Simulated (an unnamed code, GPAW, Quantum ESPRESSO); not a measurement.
# Simulated XPS, UPS and emission spectra of NaScSe2

Wanted: projected DOS of NaScSe2, weighted into photoemission and X-ray emission spectra, at several levels of theory.

Method: DFT, PBE, plane-wave PAW, default files, scalar-relativistic, in the first sound run; inputs show where later runs differ, in the unnamed code, Quantum ESPRESSO 7.5 and GPAW 26.7.0.

## 1. Set-up

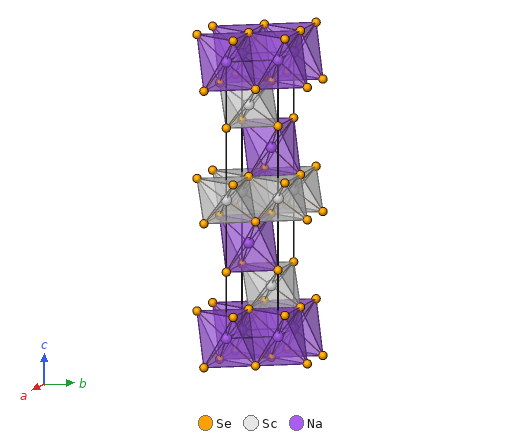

Start, viewed slightly off an axis; selenium orange, scandium white, sodium purple. This picture shows the conventional cell, with its axes. Some periodic images of atoms are drawn too.

Structure file:

```cif
data_structure
_symmetry_space_group_name_H-M 'R-3m:H'
_symmetry_Int_Tables_number 166
_cell_length_a 3.9191
_cell_length_b 3.9191
_cell_length_c 20.7080
_cell_angle_alpha 90.000
_cell_angle_beta 90.000
_cell_angle_gamma 120.000
_cell_volume 275.45
loop_
_atom_site_label
_atom_site_type_symbol
_atom_site_symmetry_multiplicity
_atom_site_Wyckoff_symbol
_atom_site_fract_x
_atom_site_fract_y
_atom_site_fract_z
_atom_site_occupancy
Se1 Se 6 c 0.66667 0.33333 0.09375 1
Sc1 Sc 3 b 0.33333 0.66667 0.16667 1
Na1 Na 3 a 0.00000 0.00000 0.00000 1
```

## 2. Self-consistent run, DOS and bands

The base run gives the projected DOS, from which the spectra are built. The DOS is taken on a denser mesh than the density.

Input file input.yaml:

```yaml
crystal:
  lattice:
    - [1.9595499654, 1.1313467, 6.90267]
    - [-1.9595499654, 1.1313467, 6.90267]
    - [0.0, -2.2626934, 6.90267]
  atoms:
    - { symbol: Se, position: [0.76042, 0.76042, 0.76042] }
    - { symbol: Se, position: [0.23958, 0.23958, 0.23958] }
    - { symbol: Sc, position: [0.5, 0.5, 0.5] }
    - { symbol: Na, position: [0.0, 0.0, 0.0] }
kpoints:
  mp_grid: { grid: [8, 8, 8] }
  band_path:
    path:
      - [[0.0, 0.0, 0.0], [0.5, 0.5, 0.5], [0.815425, 0.184575, 0.5]]
      - [[0.5, -0.184575, 0.184575], [0.5, 0.0, 0.0], [0.0, 0.0, 0.0], [0.342288, -0.342288, 0.0]]
      - [[0.657712, 0.0, 0.342288], [0.5, 0.0, 0.5], [0.0, 0.0, 0.0]]
    npoints: 12
scf:
  occupations: { method: fermi_dirac, width: 0.02 }
  n_extra_bands: 12
hamiltonian:
  xc: pbe
  pseudopotentials: { kind: paw }
output:
  forces: true
  stress: true
  dos:
    projected: true
    de: 0.05
    e_range: [-28, 12]
    nscf_kmesh: { grid: [14, 14, 14] }
  fatbands: true
```

Run with:

```sh
> dft run input.yaml --threads 2 --pin off --max-ram 6144MiB --backend cpu --events-out ev --progress --plain --runs-dir out
```

Numbers of over 12 decimals in the logs are rounded to 6 here.

What it wrote:

```text
basis.fft_grid_basis auto: the FFT boxes are laid along the combinations [[1, 0, -1], [0, 1, -1], [0, 0, 1]] of the cell's own vectors, 3.919, 3.919 and 7.264 Å long. The dense box has 27×27×50 points. Along the cell's own vectors, as sized, it would have 50×50×50, 3.43 times as many. Of the 12 symmetry operations that the crystal satisfies within crystal.symmetry.tolerance (time reversal apart; of a slab, those that [...]
scf.n_extra_bands = 12 over 26 filled bands (N_el = 52.0): the run solves 38 bands
Engine: dft, aarch64-unknown-linux-gnu
Pseudopotentials: kind: paw
Pseudopotential: Se, paw, valence charge 16, recommended cutoff 420 eV (normal), Se.paw
Pseudopotential: Sc, paw, valence charge 11, recommended cutoff 420 eV (normal), Sc.paw
Pseudopotential: Na, paw, valence charge 9, recommended cutoff 420 eV (normal), Na.paw
Functional definition: PBE
  parameter kappa = 0.804
  parameter beta = 0.066725
  exchange = pbe_x(kappa = kappa, mu = beta*pi^2/3)
  correlation = pbe_c(beta = beta)
Crystal: 4 atoms, lattice volume = 91.816 Å³
Basis set: ecut = 420 eV, 1799 PW (Γ), FFT grids on a1−a3, a2−a3, a3, exchange–correlation on 54×54×100 points (8 copies of the dense FFT grid, shifted against one another)
Bands: 38, of which v1, the nominal top of the filled ones, is band 26 counted from 1 (25 counted from 0)
Symmetry: 12 space group operations
Space group: R-3m (ITA 166), of the structure as read, at distance tolerance 4.5e-5 Å
k-points: 65 of 512
Non-local potential: Se, projectors of the file, l = 0: 2, l = 1: 2, l = 2: 3, l = 3: 1
Non-local potential: Sc, projectors of the file, l = 0: 3, l = 1: 2, l = 2: 3, l = 3: 1
Non-local potential: Na, projectors of the file, l = 0: 3, l = 1: 2, l = 2: 1
PAW form: soft (Blöchl's): semilocal exchange-correlation on the pseudo side does not see the compensation charge
PAW one-centre angular grid: Se, 590 points (default); XC on 64 Gauss nodes
PAW one-centre angular grid: Sc, 590 points (default); XC on 64 Gauss nodes
PAW one-centre angular grid: Na, 110 points (default); XC on 64 Gauss nodes
Initial density: superposition of atomic densities (neutral atoms: chi_scale 0, normalization atom), corrected by the library's trained network
Initial wavefunctions: pseudopotential atomic-orbital guess
Functional: x = pbe(κ = 0.804, μ = 0.219515), c = pbe(β = 0.066725)
SCF iter   1: F=—  HF=-14566.740668 eV  |F-HF|=—  |Δ(HF+E_count)|=         —  Δρ=6.55e-4  dr2=3.36e-4  ethr=1.77e-3  ⟨swp⟩=5.9  Hψ=9565  notcnv=0  defer=6
preconditioner: auto → Resta (q_TF=auto, 2.482 Å⁻¹)  ε∞=3.3  [insulator: Δε(μ)=1.263 eV  Ē_g=10.255 eV  σ=0.020 eV  W_gap=1.00  n_scr=28 (ndim 8)  ℏωp=15.5 eV  f_vac=0.050  D(μ)=0.00/eV (n_scr^D=0)  ε∞_Penn≈3.3]
SCF iter   2: F=—  HF=-14566.741053 eV  |F-HF|=—  |Δ(HF+E_count)|=   3.86e-4  Δρ=3.48e-4  dr2=8.48e-5  ethr=6.46e-7  ⟨swp⟩=2.0  Hψ=4817  notcnv=0  defer=211
SCF iter   3: F=—  HF=-14566.741123 eV  |F-HF|=—  |Δ(HF+E_count)|=   6.99e-5  Δρ=1.48e-4  dr2=1.57e-5  ethr=1.63e-7  ⟨swp⟩=2.0  Hψ=3647  notcnv=0  defer=211
SCF iter   4: F=—  HF=-14566.741131 eV  |F-HF|=—  |Δ(HF+E_count)|=   7.74e-6  Δρ=6.35e-5  dr2=3.13e-6  ethr=3.02e-8  ⟨swp⟩=2.0  Hψ=3647  notcnv=0  defer=211
SCF iter   5: F=—  HF=-14566.741134 eV  |F-HF|=—  |Δ(HF+E_count)|=   3.35e-6  Δρ=2.19e-5  dr2=6.12e-7  ethr=6.01e-9  ⟨swp⟩=3.0  Hψ=3521  notcnv=0  defer=211
SCF iter   6: F=-14566.741135 eV  HF=-14566.741135 eV  |F-HF|=2.51e-8  |Δ(HF+E_count)|=   1.75e-7  Δρ=7.45e-6  dr2=5.12e-8  ethr=1.92e-10  ⟨swp⟩=6.5  Hψ=10875  notcnv=0
SCF 1 converged in 6 iterations: F = -14566.741135 eV  dr2 = 5.12e-8
  greatest PAW one-centre occupation: 1.000 electrons in one spin orbital (limit 2), on the Se atom at site 1 (counted from 0), in its partial waves of l = 2
NSCF: frozen V_eff on 87 k-points
NSCF: frozen V_eff on 288 k-points
SCF converged after 6 iterations
Free energy (F): -14566.741135 eV
Harris-Foulkes:  -14566.741135 eV  (|F-HF|=2.51e-8)
Internal energy: -14566.741135 eV  (E = F + TS)
E sigma→0 (E₀):  -14566.741135 eV
Fermi energy:    7.877751 eV
--- Per-component energies (eV) ---
  E_band       = -1133.834020
  E_kinetic    = 622.366379
  E_local      = -7067.356396  (includes V_loc(G=0)·N_el)
  E_nonlocal   = -997.739202
  E_hartree    = 3201.566775
  E_xc         = -355.077096
  E_vxc        = -380.033876  (∫ρ·V_xc dr)
  E_paw        = -5039.107613  (= ΣΔE_a)
  E_vpaw       = 285.800606  (= ΣTr[D̂ρ^β])
  E_aug_tail   = -0.001223  (compensation charges beyond the density's cutoff)
  E_ewald      = -4931.392759
  E_smearing   = -0.000000  (= −TS)
  E_closure    = -0.000000  (closes the sum)
  Σ components = -14566.741135   (vs F -14566.741135, Δ=0.00e0)
--- Forces (eV/Å), atoms counted from 1 ---
  atom   1  Se    -0.00000000     0.00000000    -0.06208733
  atom   2  Se     0.00000000    -0.00000000     0.06208733
  atom   3  Sc     0.00000000     0.00000000     0.00000000
  atom   4  Na    -0.00000000     0.00000000    -0.00000000
  max |Σ_I F_I| component: 2.89e-19 eV/Å
--- Stress (GPa, compression-positive) ---
        0.988541       0.000000      -0.000000
        0.000000       0.988541       0.000000
       -0.000000       0.000000       1.033489
  P = ⅓ Tr σ = 1.0035 GPa (10.035 kbar)
--- Band table (eV; the first three rows and the last of 65) ---
  k-point 0: bands = [... 22 lower, 5.5022, 6.8015, 7.2414, 7.2414, 9.1753, 9.1753, 9.3955, 10.6907, ... 8 higher]
  k-point 1: bands = [... 22 lower, 5.5212, 6.3456, 6.8839, 6.9513, 9.1756, 9.4536, 9.5303, 10.6572, ... 8 higher]
  k-point 2: bands = [... 22 lower, 4.9923, 5.5511, 6.4742, 6.5649, 8.9995, 9.8283, 9.8667, 10.5636, ... 8 higher]
  k-point 64: bands = [... 22 lower, 5.5419, 5.5419, 7.1435, 7.1435, 9.1841, 9.1841, 9.5581, 11.2997, ... 8 higher]
```

The job ended after 30 s (2 threads of Arm Neoverse V1, shared host; peak memory 0.67 GiB; 59 s of CPU time).

This step gave:

* free energy: -14566.7411 eV
* Fermi energy: 7.878 eV
* symmetry operations: 12
* pressure: 1.004 GPa
* gap on the k-mesh: 1.270 eV
* zero of energy: valence-band maximum
* share of occupied states in no projected shell: 0.0052 of the occupied states in the window
* gap on the path: 1.270 eV
* least direct gap on the path: 1.934 eV
* valence top on path: 0 eV

Electronic bands along the path, in eV, zero at the valence-band maximum; v1 is the highest filled band, c1 the lowest empty one:

| point | v4 | v3 | v2 | v1 | c1 | c2 | c3 | c4 |
| --- | --- | --- | --- | --- | --- | --- | --- | --- |
| Γ | -1.74 | -0.44 | 0.00 | 0.00 | 1.93 | 1.93 | 2.15 | 3.45 |
| T | -1.70 | -1.70 | -0.10 | -0.10 | 1.94 | 1.94 | 2.32 | 4.06 |
| H2 | -2.87 | -2.19 | -1.71 | -1.58 | 2.23 | 2.60 | 2.76 | 3.59 |
| jump to H0 | -2.87 | -2.19 | -1.71 | -1.58 | 2.23 | 2.60 | 2.76 | 3.59 |
| L | -2.22 | -1.79 | -1.72 | -1.17 | 1.55 | 2.77 | 2.90 | 3.95 |
| Γ | -1.74 | -0.44 | 0.00 | 0.00 | 1.93 | 1.93 | 2.15 | 3.45 |
| S0 | -3.04 | -2.17 | -1.73 | -1.61 | 2.25 | 2.66 | 2.72 | 3.55 |
| jump to S2 | -3.04 | -2.17 | -1.73 | -1.61 | 2.25 | 2.66 | 2.72 | 3.55 |
| F | -1.67 | -1.65 | -1.48 | -1.27 | 1.27 | 2.77 | 2.91 | 4.14 |
| Γ | -1.74 | -0.44 | 0.00 | 0.00 | 1.93 | 1.93 | 2.15 | 3.45 |

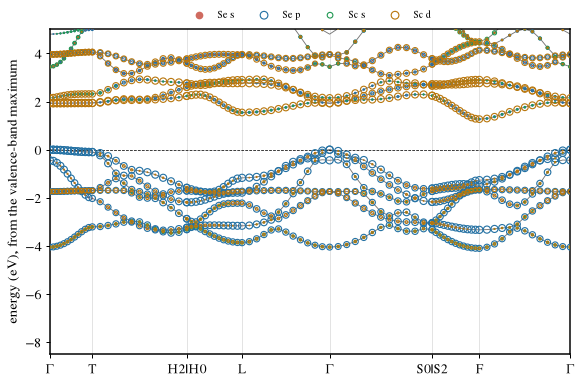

Electronic bands along the path; dots are coloured as in the legend, and their area grows with the weight.

The DOS has structure finer than the step of the table below, so its rows give means over 2 eV, whole bins alone (the curve runs from -24.7 to 8.51 eV). Peaks (eV: height): total -23.2: 60, -11.7: 15.7, -1.7: 11.3, 2.8: 10.1; Se 4p -3.2: 5.70, -1.7: 8.41, 3.9: 1.37; Se 4s -11.7: 14.3; Sc 3d -1.7: 2.71, 2.0: 4.04, 2.8: 9.19, 3.9: 3.81; Sc 4s -3.4: 0.315, 6.1: 0.325, 7.2: 0.300, 8.1: 0.362.

* holds the states left over by the projection beside any projected weight of its own, shared among the starred shells. Table of DOS by E, zero at the valence-band maximum; means over each step; 7 of 9 lines; values in states/eV/cell:

| E (eV) | total | Se 4p | Se 4s | Sc 3d | Sc 4s | Na 3s | Sc 4p* |
| --- | --- | --- | --- | --- | --- | --- | --- |
| -14 | 0 | 0 | 0 | 0 | 0 | 0 | 0 |
| -12 | 2.00 | 0.00864 | 1.73 | 0.0801 | 0.107 | 0.0640 | 0.00819 |
| -10 | 0 | 0 | 0 | 0 | 0 | 0 | 0 |
| -8 | 0 | 0 | 0 | 0 | 0 | 0 | 0 |
| -6 | 0 | 0 | 0 | 0 | 0 | 0 | 0 |
| -4 | 1.63 | 1.27 | 0.0248 | 0.153 | 0.108 | 0.0609 | 0.0106 |
| -2 | 3.72 | 3.00 | 0.0270 | 0.564 | 0.0328 | 0.0396 | 0.0297 |
| 0 | 0.653 | 0.593 | 0.00240 | 0.0432 | 0.00168 | 0.00381 | 0.00534 |
| 2 | 2.99 | 0.217 | 0.0152 | 2.62 | 0.0320 | 0.0517 | 0.0305 |
| 4 | 2.19 | 0.416 | 0.101 | 1.31 | 0.0330 | 0.163 | 0.0832 |
| 6 | 2.12 | 0.182 | 0.0543 | 0.0955 | 0.231 | 0.361 | 0.600 |

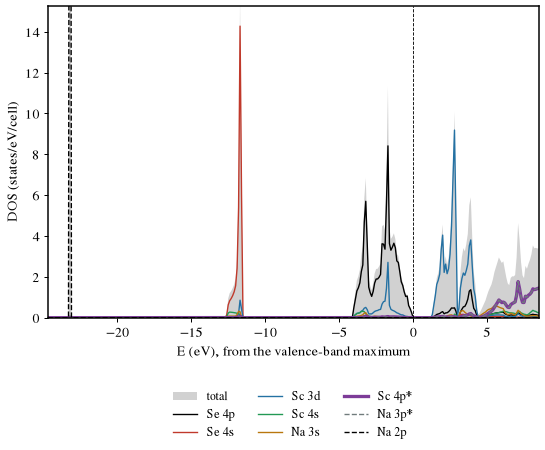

DOS, plotted against E. The peaks of deep states run off the scale.

Sums over each group's atoms; a table of it gives point samples, which can step over narrow peaks. DOS of the group against E, zero at the valence-band maximum; values in states/eV:

| E (eV) | Se1: Se 4p | Se1: Se 4s | Sc3: Sc 3d | Sc3: Sc 4s | Na4: Na 3s | Na4: Na 2p |
| --- | --- | --- | --- | --- | --- | --- |
| -5 | 0 | 0 | 0 | 0 | 0 | 0 |
| 0 | 0.103 | 3.1e-5 | 0.00234 | 3.8e-5 | 6.4e-6 | 0 |
| 5 | 0.112 | 0.0596 | 0.0808 | 0.132 | 0.336 | 0 |

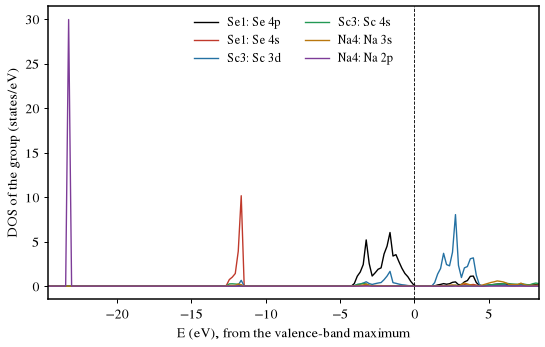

DOS of the group, plotted against E.

Simulated valence spectra by photon energy, shown to 13 eV, since a deeper line would dwarf them at some energies; the 100 % can be that line's tail at the edge; this run's widths, added to any smearing of the DOS itself: Gaussian 0.1 eV, Lorentzian 0.1 eV plus 0.05 an eV of depth. Intensity against binding energy, zero at the valence-band maximum; values in % of the maximum within 13 eV:

| binding energy (eV) | 21.2 eV | 100 eV | 1486.7 eV | 5950 eV |
| --- | --- | --- | --- | --- |
| -1 | 0.708 | 0.860 | 0.857 | 0.403 |
| 0 | 3.87 | 2.30 | 4.36 | 1.84 |
| 1 | 45.6 | 23.9 | 50.1 | 20.6 |
| 2 | 63.7 | 56.8 | 65.5 | 26.9 |
| 3 | 40.7 | 26.5 | 45.8 | 19.9 |
| 4 | 12.0 | 9.55 | 13.7 | 6.05 |
| 5 | 1.22 | 1.62 | 1.66 | 0.886 |
| 6 | 0.519 | 1.26 | 0.993 | 0.667 |
| 7 | 0.296 | 1.29 | 0.931 | 0.756 |
| 8 | 0.193 | 1.51 | 1.16 | 1.08 |
| 9 | 0.137 | 2.04 | 1.87 | 1.88 |
| 10 | 0.102 | 3.56 | 4.20 | 4.42 |
| 11 | - | 12.8 | 19.5 | 21.0 |
| 12 | - | 40.7 | 68.3 | 73.6 |

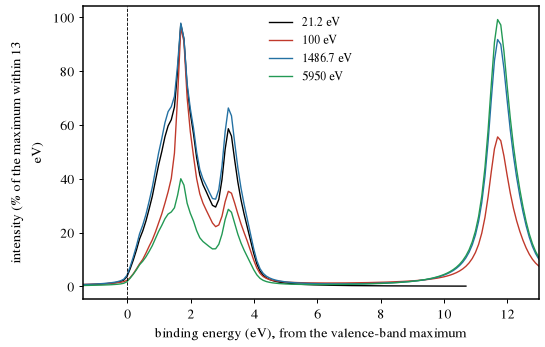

Intensity, plotted against binding energy.

Maxima picked by a test of local sharpness, so broad peaks and shoulders can be missing; peaks within 0.45 eV of a curve's cut are left out. Valence peaks, by row:

| photon energy (eV) | binding energy (eV) | height (% of the maximum within 13 eV) | main shell | its share (%) |
| --- | --- | --- | --- | --- |
| 21.2 | 3.216 | 59.29 | Se 4p | 92.72 |
| 21.2 | 1.716 | 100 | Se 4p | 84.85 |
| 100 | 23.22 | 487.9 | Na 2p | 99.98 |
| 100 | 11.72 | 55.93 | Se 4s | 80.43 |
| 100 | 3.216 | 35.75 | Sc 3d | 62.19 |
| 100 | 1.716 | 100 | Sc 3d | 82.68 |
| 1487 | 23.22 | 25.08 | Na 2p | 99.16 |
| 1487 | 11.72 | 92.53 | Se 4s | 98.55 |
| 1487 | 3.216 | 67.15 | Se 4p | 93.61 |
| 1487 | 1.716 | 100 | Se 4p | 97.01 |
| 5950 | 11.72 | 100 | Se 4s | 99.3 |
| 5950 | 3.216 | 29.01 | Se 4p | 87.52 |
| 5950 | 1.716 | 40.84 | Se 4p | 95.97 |

The intensity has structure finer than the step of the table below, so its rows give means over 2.5 eV, whole bins alone (the curve runs from -24.7 to 1.41 eV). Peaks (eV: height): Se K-beta valence -1.89: 100.0; Se K-beta valence, E along x -1.89: 99.5; Se K-beta valence, E along y -1.89: 99.5; Se K-beta valence, E along z -1.89: 101; Se L3-N1 -11.79: 99.9.

Shapes are the site's partial DOS without matrix elements, which overweights lines from ligand s bands. Intensity against emission energy less the core level's binding energy, zero at the valence-band maximum; means over each step; values in % of the unpolarised maximum:

| emission energy less the core level's binding energy (eV) | Se K-beta valence | Se K-beta valence, E along x | Se K-beta valence, E along y | Se K-beta valence, E along z | Se L3-N1 | Sc L-alpha |
| --- | --- | --- | --- | --- | --- | --- |
| -22.5 | 0.575 | 0.565 | 0.565 | 0.593 | 0.690 | 0.0596 |
| -20.0 | 0.693 | 0.688 | 0.688 | 0.703 | 1.15 | 0.0729 |
| -17.5 | 0.926 | 0.921 | 0.921 | 0.936 | 2.43 | 0.128 |
| -15.0 | 1.35 | 1.34 | 1.34 | 1.36 | 8.47 | 0.361 |
| -12.5 | 2.18 | 2.16 | 2.16 | 2.21 | 64.4 | 5.90 |
| -10.0 | 3.67 | 3.66 | 3.66 | 3.69 | 29.3 | 2.23 |
| -7.5 | 8.14 | 8.14 | 8.14 | 8.15 | 4.47 | 0.591 |
| -5.0 | 31.3 | 31.3 | 31.3 | 31.2 | 2.29 | 5.63 |
| -2.5 | 88.4 | 88.0 | 88.0 | 89.4 | 3.01 | 61.4 |
| 0.0 | 51.7 | 51.4 | 51.4 | 52.3 | 1.14 | 14.0 |

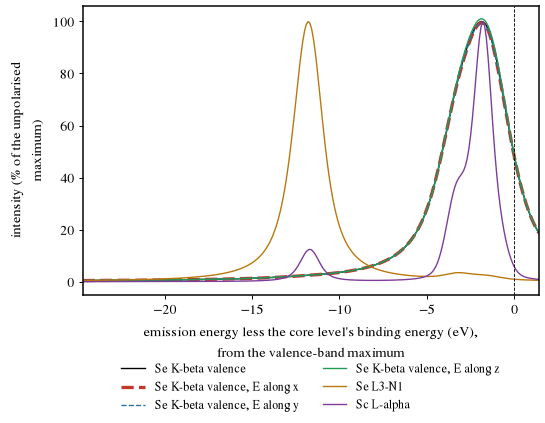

Intensity, plotted against emission energy less the core level's binding energy.

Window up to 8.5 eV. Shell moments, by row:

| element | shell | occupied states an atom | centre of occupied part (eV) | rms width of occupied part (eV) | centre up to the window's top (eV) | rms width up to the window's top (eV) |
| --- | --- | --- | --- | --- | --- | --- |
| Se | 4s | 1.784 | -11.52 | 1.625 | -9.976 | 5.026 |
| Se | 4p | 4.875 | -2.118 | 1.174 | -1.082 | 2.702 |
| Sc | 4s | 0.4999 | -7.035 | 4.506 | 1.896 | 6.994 |
| Sc | 4p* | 0.1075 | -3.519 | 3.612 | 6.626 | 2.319 |
| Sc | 3d | 1.681 | -3.041 | 2.928 | 1.944 | 2.73 |
| Na | 3s | 0.3378 | -6.364 | 4.575 | 3.062 | 5.284 |
| Na | 2p | 5.989 | -23.22 | 0 | -23.22 | 0 |
| Na | 3p* | 0.06653 | -2.671 | 2.701 | 6.764 | 1.903 |

The spectra weight each projected shell by its atomic cross section (Dirac–Hartree–Slater) and angular factor, for linear light with the analyser at 0° from the polarisation. Broadening, on top of any smearing of the DOS itself: a Gaussian of 0.1 eV and a Lorentzian of 0.1 eV plus 0.05 times the binding energy (full widths), Fermi edge at 300 K. Curves are cut 10 eV under the photon energy, above any shell that the free atom's threshold puts out of reach, or at the lower edge of the window: 10.7 eV at 21.2 eV, 24.7 eV at 100 eV, 24.7 eV at 1486.7 eV and 24.7 eV at 5950 eV. A star in tables and legends marks shells that hold the states left over by the projection (0.5 % of the filled ones), a stand-in for orbitals that the files don't project on. Dipole terms alone, which is rough above 3 keV; no background, satellites or final-state effects.

How the area divides among the shells (%):

| shell | 21.2 eV | 100 eV | 1486.7 eV | 5950 eV |
| --- | --- | --- | --- | --- |
| Se 4s | 0.0 | 5.3 | 33.7 | 61.8 |
| Se 4p | 90.2 | 2.7 | 51.5 | 35.0 |
| Sc 3d | 9.6 | 9.2 | 0.5 | 0.0 |
| Na 2p | 0.0 | 82.4 | 13.2 | 1.9 |

Cross sections used, in Mb an electron:

| shell | 21.2 eV | 100 eV | 1486.7 eV | 5950 eV |
| --- | --- | --- | --- | --- |
| Se 4s | - | 0.065 | 0.0011 | 6.6e-5 |
| Se 4p | 2.0 | 0.027 | 6.9e-4 | 1.9e-5 |
| Sc 3d | 3.1 | 0.33 | 5.7e-5 | 1.7e-7 |
| Na 2p | - | 0.79 | 4.4e-4 | 2.9e-6 |

At this level the gap is 1.27 eV on the path.

(Continued in part 2 of 9.)

[Logs are printed without paths, hosts, clocks, repeated set-up lines and the standing remarks that a program may print on its own settings, such as how far it seeks lower states.]

[Hosts, paths, dates, database ids (printed as entryN), source tags and the programs' standing remarks are cut or masked in the printed files.]

[Maps of the electrostatic potential energy from the unnamed code leave out the sawtooth potential of an applied field or a dipole correction, so their vacuum need not be flat; work functions include it.]

[Peak lists hold at most the 14 tallest peaks of each spectrum; further lines can be left out.]
